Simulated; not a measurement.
**CsFe2As2 (I4/mmm): from the first guess to the electronic structure**

Aim: bring CsFe2As2 (I4/mmm) to zero pressure, then compute its bands, density of states and charges.

Method: DFT PBE, scalar-relativistic, plane waves, PAW.

Spin polarisation is switched off on purpose; where the compound carries moments, volume, stiffness and gap are then not the real material's.

**Experimental background.**

CsFe₂As₂: measured structure, electronic states and superconductivity

Q: Which phase is meant, and how long is its c axis?
A: The phase is the tetragonal ThCr₂Si₂-type structure, space group I4/mmm. X-ray diffraction from the (00l) reflections of a self-flux-grown single crystal gives c = 15.13 Å [2]. An earlier experimental value, quoted in [3], is 15.0997 Å, shorter by about 0.03 Å.

Q: What does photoemission show close to the Fermi level?
A: On self-flux crystals cleaved in situ and measured at 7 K, a van Hove singularity lies 10 meV below the Fermi level at both kz = 0 and kz = π [1]. The energy resolution was 8–30 meV [1], so the singularity's distance from the Fermi level is less certain than its nearness. The top of the dz² band is found 25 meV below the Fermi level, and the band's peak positions at Γ and Z differ by 97 meV [1]. Averaging over kz may affect both dz² values.

Q: How large are the Fermi surface sheets?
A: Photoemission at 25 K gives hole-like sheets covering about 6 % (α), 22 % (β), 7 % (γ) and 12 % (ε) of the two-iron Brillouin zone [3]. The α, β and γ sheets surround the zone centre, while ε denotes four small pockets near the corners. Together they cover about 47 %, close to the 50 % expected from the nominal hole count [3].

Q: What do specific heat and resistivity give for the normal state?
A: A fit between 1.9 and 10 K gives an electronic coefficient of 184 mJ mol⁻¹ K⁻² and a Debye temperature of 275 K [2]. Extrapolating C/T to zero temperature in another undoped crystal gives 180 mJ mol⁻¹ K⁻² [5]. These coefficients include many-body mass enhancement, so an uncorrelated band calculation should fall below them. The resistivity at 300 K is 590 μΩ cm in a crystal with a residual resistance ratio of 413 [4].

Q: At what temperature does it become superconducting?
A: Resistance reaches zero at 1.8 K in one single crystal [2] and at 2.11 K in another [4]. Transition temperatures of 1.8 K [3] and 2.15 K [4] are also reported for single crystals, and 2.6 K for an earlier polycrystalline sample, quoted in [2]. The two zero-resistance values share a criterion, so their difference does not come from the definition; the residual resistance ratio was 88 in the crystal with the lower value [2] and 413 in the other [4].

Sources

[1] "Van Hove singularities, chemical pressure and phonons: an angle-resolved photoemission study of KFe$_2$As$_2$ and CsFe$_2$As$_2$" (2018, arXiv:1807.00193)
[2] "Calorimetric study in single crystal of CsFe$_2$As$_2$" (2013, arXiv:1302.5612)
[3] "Electronic structure in one-Fe Brillouin zone of iron-pnictide superconductor CsFe$_2$As$_2$" (2014, arXiv:1409.2300)
[4] "Possible superconducting fluctuation and pseudogap state above $T_c$ in CsFe$_2$As$_2$" (2016, arXiv:1604.07159)
[5] "Paradigm for finding d-electron heavy fermions: the case of Cr-doped CsFe$_2$As$_2$" (2023, arXiv:2312.06511)

Compared below:

“Quantum criticality in AFe2As2 with A = K, Rb, and Cs suppresses superconductivity”, 2015, arxiv:1510.01857 reports, for a bulk crystal of CsFe2As2 at 300 K: lattice constant a 3.902 ± 0.002 Å; lattice constant c 15.14 ± 0.02 Å.

The results are compared with them further down.

### 1 The structure to begin with

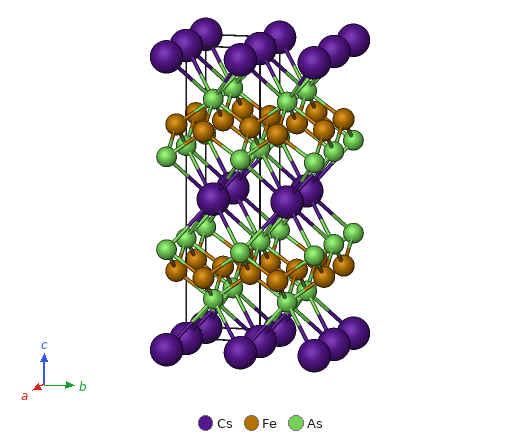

Start, viewed slightly off an axis; caesium purple, iron orange, arsenic green. 2×2×1 cells are drawn. Atoms on the faces are drawn again on the opposite ones. The cell drawn here is the conventional one.

Structure file:

```
CELL_PARAMETERS angstrom
-1.95100 1.95100 7.57000
1.95100 -1.95100 7.57000
1.95100 1.95100 -7.57000
ATOMIC_POSITIONS crystal
Cs 0.00000 0.00000 0.00000
Fe 0.75000 0.25000 0.50000
Fe 0.25000 0.75000 0.50000
As 0.34160 0.34160 0.00000
As 0.65840 0.65840 0.00000
```

### 2 Full relaxation

Contents of input.yaml:

```yaml
crystal:
  lattice:
    - [-1.951, 1.951, 7.57]
    - [1.951, -1.951, 7.57]
    - [1.951, 1.951, -7.57]
  atoms:
    - { symbol: Cs, position: [0.0, 0.0, 0.0] }
    - { symbol: Fe, position: [0.75, 0.25, 0.5] }
    - { symbol: Fe, position: [0.25, 0.75, 0.5] }
    - { symbol: As, position: [0.3416, 0.3416, 0.0] }
    - { symbol: As, position: [0.6584, 0.6584, 0.0] }
basis:
  ecutwfc: 420
  ecutrho_ratio: 4
kpoints:
  mp_grid: { grid: [14, 14, 14] }
hamiltonian:
  xc: pbe
scf:
  occupations: { method: gaussian, width: 0.05 }
output:
  forces: true
  stress: true
  eigenvalues: true
relax:
  f_tol: 0.01
  max_steps: 60
  cell: { stress_tol: 0.04 }
```

Started as:

```
dft run input.yaml --threads 1 --pin off --max-ram 2560MiB --backend cpu --events-out ev --progress --plain --runs-dir out
```

Standard output:

```text
Warning: RAYON_NUM_THREADS=1 ignored (pool sized by the plan → 1); use --threads N
basis.fft_grid_basis auto: the FFT boxes are laid along the combinations [[1, 0, 1], [0, 1, 1], [0, 0, 1]] of the cell's own vectors, 3.902, 3.902 and 8.057 Å long. The dense box has 27×27×54 points. Along the cell's own vectors, as sized, it would have 54×54×54, 4.00 times as many. Of the 16 symmetry operations that the crystal satisfies within crystal.symmetry.tolerance (time reversal apart; of a slab, those that keep its plane) the dense box along the cell's own vectors carries 16, and the one as laid loses 12 of those. basis.fft_grid_basis: typed keeps the cell's own vectors: state it where this run's energies or levels are differenced outside the engine with another run's, or held beside a run that keeps those vectors.
Engine: dft, x86_64-unknown-linux-gnu
Pseudopotentials: kind: paw
Pseudopotential: Cs, paw, valence charge 9, recommended cutoff 420 eV (normal), Cs.paw
Pseudopotential: Fe, paw, valence charge 16, recommended cutoff 420 eV (normal), Fe.paw
Pseudopotential: As, paw, valence charge 15, recommended cutoff 420 eV (normal), As.paw
Functional definition: PBE
  parameter kappa = 0.804
  parameter beta = 0.06672455060314922
  exchange = pbe_x(kappa = kappa, mu = beta*pi^2/3)
  correlation = pbe_c(beta = beta)
Crystal: 5 atoms, lattice volume = 115.258 Å³
Basis set: ecut = 420 eV, 2293 PW (Γ), FFT grids on a1+a3, a2+a3, a3, exchange–correlation on 54×54×108 points (8 copies of the dense FFT grid, shifted against one another)
Bands: 43, of which v1, the nominal top of the filled ones, is band 36 counted from 1 (35 counted from 0)
Symmetry: 16 space group operations
Space group: I4/mmm (ITA 139), of the structure as read, at distance tolerance 4.9e-5 Å
k-points: 244 of 2744
Non-local potential: Cs, projectors of the file, l = 0: 3, l = 1: 2, l = 2: 2, l = 3: 2
Non-local potential: Fe, projectors of the file, l = 0: 3, l = 1: 2, l = 2: 3, l = 3: 1
Non-local potential: As, projectors of the file, l = 0: 2, l = 1: 2, l = 2: 3, l = 3: 1
PAW form: soft (Blöchl's): semilocal exchange-correlation on the pseudo side does not see the compensation charge
PAW one-centre angular grid: Cs, 194 points (default); XC on 64 Gauss nodes
PAW one-centre angular grid: Fe, 590 points (default); XC on 64 Gauss nodes
PAW one-centre angular grid: As, 590 points (default); XC on 64 Gauss nodes
Initial density: superposition of atomic densities (neutral atoms: chi_scale 0, normalization atom), corrected by the library's trained network
Initial wavefunctions: pseudopotential atomic-orbital guess
Functional: x = pbe(κ = 0.804, μ = 0.2195149727645171), c = pbe(β = 0.06672455060314922)
SCF iter   1: F=—  HF=-24345.142434 eV  |F-HF|=—  |Δ(HF+E_count)|=         —  Δρ=9.96e-3  dr2=1.41e-1  ethr=1.77e-3  ⟨swp⟩=6.8  Hψ=39703  notcnv=0
preconditioner: auto → LDOS  [metal: Δε(μ)=0.009 eV  Ē_g=6.764 eV  σ=0.050 eV  W_gap=0.10  n_scr=34 (ndim 8)  ℏωp=19.9 eV  f_vac=0.022  D(μ)=6.66/eV (n_scr^D=54)  β→1.0]
SCF iter   2: F=—  HF=-24345.154904 eV  |F-HF|=—  |Δ(HF+E_count)|=   1.25e-2  Δρ=1.48e-2  dr2=2.87e-1  ethr=1.99e-4  ⟨swp⟩=2.8  Hψ=15738  notcnv=0  defer=634
SCF iter   3: F=—  HF=-24345.132538 eV  |F-HF|=—  |Δ(HF+E_count)|=   2.24e-2  Δρ=2.89e-3  dr2=1.06e-2  ethr=1.99e-4  ⟨swp⟩=2.0  Hψ=12507  notcnv=0  defer=634
SCF iter   4: F=—  HF=-24345.131902 eV  |F-HF|=—  |Δ(HF+E_count)|=   6.35e-4  Δρ=1.14e-3  dr2=8.27e-4  ethr=1.50e-5  ⟨swp⟩=1.5  Hψ=10126  notcnv=0  defer=634
SCF iter   5: F=—  HF=-24345.131758 eV  |F-HF|=—  |Δ(HF+E_count)|=   1.45e-4  Δρ=2.09e-4  dr2=4.22e-5  ethr=1.17e-6  ⟨swp⟩=2.0  Hψ=12501  notcnv=0  defer=634
SCF iter   6: F=—  HF=-24345.131796 eV  |F-HF|=—  |Δ(HF+E_count)|=   3.85e-5  Δρ=4.16e-5  dr2=1.20e-6  ethr=5.94e-8  ⟨swp⟩=1.8  Hψ=10491  notcnv=0  defer=634
SCF iter   7: F=—  HF=-24345.131797 eV  |F-HF|=—  |Δ(HF+E_count)|=   7.61e-7  Δρ=1.40e-5  dr2=2.43e-7  ethr=1.68e-9  ⟨swp⟩=2.0  Hψ=13604  notcnv=0  defer=634
SCF iter   8: F=-24345.131797 eV  HF=-24345.131797 eV  |F-HF|=1.38e-10  |Δ(HF+E_count)|=   3.32e-8  Δρ=2.40e-6  dr2=3.76e-9  ethr=1.41e-10  ⟨swp⟩=8.9  Hψ=44293  notcnv=0
SCF 1 converged in 8 iterations: F = -24345.131797 eV  dr2 = 3.76e-9
relax step   1: F+E_penalty+E_count = -24345.13179681 eV  Δ(F+E_penalty+E_count) = +0.000e0 eV  max|allowed force component| = 1.153e0 eV/Å  Δτ_max = 0.0000 Å  P = -4.722 GPa  Ω = 115.258 Å³  (8 SCF iters, dr2 threshold 1.00e-7 eV, accepted)
[... 14 lines left out ...]
relax step   2: F+E_penalty+E_count = -24345.27860519 eV  Δ(F+E_penalty+E_count) = -1.468e-1 eV  max|allowed force component| = 3.388e-1 eV/Å  Δτ_max = 0.0518 Å  P = -1.453 GPa  Ω = 112.393 Å³  energy of the carried Pulay correction = +3.974e-4 eV  (7 SCF iters, dr2 threshold 5.00e-7 eV, accepted)
[... 12 lines left out ...]
relax step   3: F+E_penalty+E_count = -24345.29064358 eV  Δ(F+E_penalty+E_count) = -1.204e-2 eV  max|allowed force component| = 5.684e-2 eV/Å  Δτ_max = 0.0212 Å  P = +0.229 GPa  Ω = 111.093 Å³  energy of the carried Pulay correction = +5.813e-4 eV  (7 SCF iters, dr2 threshold 5.00e-7 eV, accepted)
[... 9 lines left out ...]
relax step   4: F+E_penalty+E_count = -24345.29104210 eV  Δ(F+E_penalty+E_count) = -3.985e-4 eV  max|allowed force component| = 6.904e-3 eV/Å  Δτ_max = 0.0037 Å  P = -0.022 GPa  Ω = 111.234 Å³  energy of the carried Pulay correction = +5.612e-4 eV  (5 SCF iters, dr2 threshold 2.10e-7 eV, accepted)
[... 9 lines left out ...]
relax step   5: F+E_penalty+E_count = -24345.29105877 eV  Δ(F+E_penalty+E_count) = -1.667e-5 eV  max|allowed force component| = 4.638e-3 eV/Å  Δτ_max = 0.0002 Å  P = -0.009 GPa  Ω = 111.219 Å³  energy of the carried Pulay correction = +5.633e-4 eV  (5 SCF iters, dr2 threshold 7.37e-9 eV, accepted)
[... 12 lines left out ...]
relax step   6: F+E_penalty+E_count = -24345.29050680 eV  Δ(F+E_penalty+E_count) = +5.520e-4 eV  max|allowed force component| = 4.516e-3 eV/Å  Δτ_max = 0.0000 Å  P = -0.006 GPa  Ω = 111.219 Å³  stress off target by 2.75e-2 GPa  SCF on the basis re-selected at this cell (its energy is not comparable with the rows above)  (7 SCF iters)
basis re-selected at this cell: Δ(F+E_penalty+E_count) = +5.520e-4 eV, ΔP = +0.003 GPa vs the last step (what re-selecting the basis moved, of the pressure what is left beyond the Pulay correction that the steps carried, after the strain that the cell walked since its last selection, with what the two solves' SCF thresholds leave and, on support functions, any second-order correction that the steps lacked; it is no measure of the basis error at this ecutwfc). The dense FFT grid was sized anew with the basis: this SCF ran on 27×27×60 points, the steps before it on 27×27×54, so part of this shift can come from that change (see relax.cell in the input reference). This SCF's stress stands 2.75e-2 GPa from its target on what of the cell is left free (relax.cell.stress_tol is 4.00e-2 GPa) and its largest allowed force component is 4.52e-3 eV/Å (relax.f_tol is 1.00e-2 eV/Å): within both
SCF converged after 7 iterations
Free energy (F): -24345.290507 eV
Harris-Foulkes:  -24345.290507 eV  (|F-HF|=7.28e-12)
Internal energy: -24345.283040 eV  (E = F + TS)
E sigma→0 (E₀):  -24345.286773 eV
Entropy (-TS):   -0.007467 eV (-1.493 meV/atom)
Fermi energy:    10.366717 eV
--- Per-component energies (eV) ---
  E_band       = -1126.031064
  E_kinetic    = 1060.390850
  E_local      = -14475.238723  (includes V_loc(G=0)·N_el)
  E_nonlocal   = -875.546718
  E_hartree    = 6956.139002
  E_xc         = -570.985913
  E_vxc        = -592.019079  (∫ρ·V_xc dr)
  E_paw        = -11470.077827  (= ΣΔE_a)
  E_vpaw       = -155.897361  (= ΣTr[D̂ρ^β])
  E_aug_tail   = 0.001727  (compensation charges beyond the density's cutoff)
  E_ewald      = -4969.965437
  E_smearing   = -0.007467  (= −TS)
  E_closure    = -0.000000  (closes the sum)
  Σ components = -24345.290507   (vs F -24345.290507, Δ=0.00e0)
--- Forces (eV/Å), atoms counted from 1 ---
  atom   1  Cs    -0.00000000     0.00000000     0.00000000
  atom   2  Fe    -0.00000000    -0.00000000     0.00000000
  atom   3  Fe     0.00000000     0.00000000    -0.00000000
  atom   4  As     0.00000000     0.00000000    -0.00451590
  atom   5  As    -0.00000000     0.00000000     0.00451590
  max |Σ_I F_I| component: 1.68e-18 eV/Å
--- Stress (GPa, compression-positive) ---
        0.004816       0.000000       0.000000
        0.000000       0.004816      -0.000000
        0.000000      -0.000000      -0.027473
  P = ⅓ Tr σ = -0.0059 GPa (-0.059 kbar)
--- Band table (eV; the first three rows and the last of 244) ---
  k-point 0: bands = ["-76.0136", "-75.9913", "-42.2401", "-42.2401", "-42.1333", "-42.1333", "-41.9463", "-41.9216", "-24.6290", "-24.6259", "-24.6130", "-24.6117", "-24.6114", "-24.6114", "-24.6113", "-24.6113", "-24.5933", "-24.5932", "-12.0361", "-1.5591", "-0.6044", "1.5864", "1.7803", "1.7803", "6.0645", "6.8821", "7.4699", "7.4699", "8.1624", "8.5163", "8.5163", "10.0307", "10.0489", "10.6009", "10.9560", "10.9560", "11.3274", "12.3878", "12.8219", "13.3496", "13.8478", "13.8478", "14.3124"]
[... 3 lines left out ...]
--- Relaxed structure (5 steps of the walk, 5 accepted, 1 SCFs on fresh bases) ---
  F+E_penalty+E_count = -24345.29050680 eV   max|allowed force component| = 4.516e-3 eV/Å   (the final SCF, on the basis selected at the relaxed cell)
  cell:  # Å, volume = 111.2194 Å³
    - [-1.9079576623464578, 1.9079576623464578, 7.638060939594345]
    - [1.9079576623464578, -1.9079576623464578, 7.638060939594345]
    - [1.9079576623464578, 1.9079576623464578, -7.638060939594345]
  atoms:
    - { symbol: Cs, position: [-9.202112230144474e-20, -9.202112230144479e-20, -4.931894699175251e-35] }
    - { symbol: Fe, position: [0.75, 0.25000000000000006, 0.5] }
    - { symbol: Fe, position: [0.25000000000000006, 0.75, 0.5] }
    - { symbol: As, position: [0.33701469547082474, 0.33701469547082474, 5.60110138615472e-36] }
    - { symbol: As, position: [0.6629853045291751, 0.6629853045291751, 1.147130918066762e-35] }
```

Run time: 5.7 min. Hardware: 1 thread of Intel Xeon Platinum 8488C (Sapphire Rapids), shared host; peak memory 1.1 GiB.

Step by step:

| step | energy from step 1 (meV/atom) | largest force component (eV/Å) | pressure (GPa) | volume (Å³/atom) |
| --- | --- | --- | --- | --- |
| 1 | 0.0 | 1.153 | -4.72 | 23.052 |
| 2 | -29.4 | 0.339 | -1.45 | 22.479 |
| 3 | -31.8 | 0.057 | 0.23 | 22.219 |
| 4 | -31.8 | 0.007 | -0.02 | 22.247 |
| 5 | -31.9 | 0.005 | -0.01 | 22.244 |
| 6 | -31.7 | 0.005 | -0.01 | 22.244 |

Step 1 is the start. Step 6 repeats the geometry before it on a plane-wave basis chosen anew for the final cell, which shifts the energy by +0.1 meV/atom.

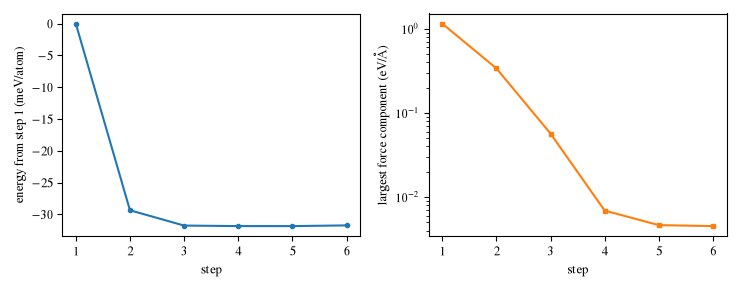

Energy and largest force along the relaxation.

In short: volume 22.244 Å³/atom, pressure -0.01 GPa, a metal on this mesh.

### 3 The cell, before and after

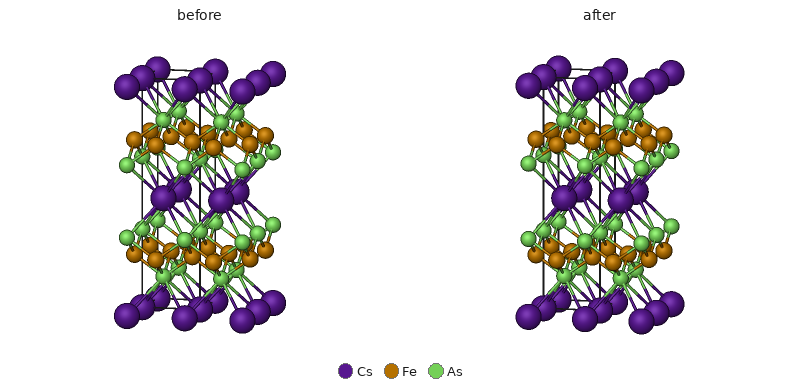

The structure before (left) and after (right), at one scale. Drawn in the start's conventional cell.

The cell before and after:

| cell as typed | before | after | change |
| --- | --- | --- | --- |
| a (Å) | 8.057 | 8.101 | +0.5 % |
| b (Å) | 8.057 | 8.101 | +0.5 % |
| c (Å) | 8.057 | 8.101 | +0.5 % |
| α (°) | 151.97 | 152.75 | +0.78° |
| β (°) | 151.97 | 152.75 | +0.78° |
| γ (°) | 40.05 | 38.91 | -1.14° |
| volume (Å³/atom) | 23.052 | 22.244 | -3.5 % |
| shortest distance (Å) | 2.394 | 2.325 | -2.9 % |
| space group | I4/mmm | I4/mmm | same |

[end of part 1 of 2]
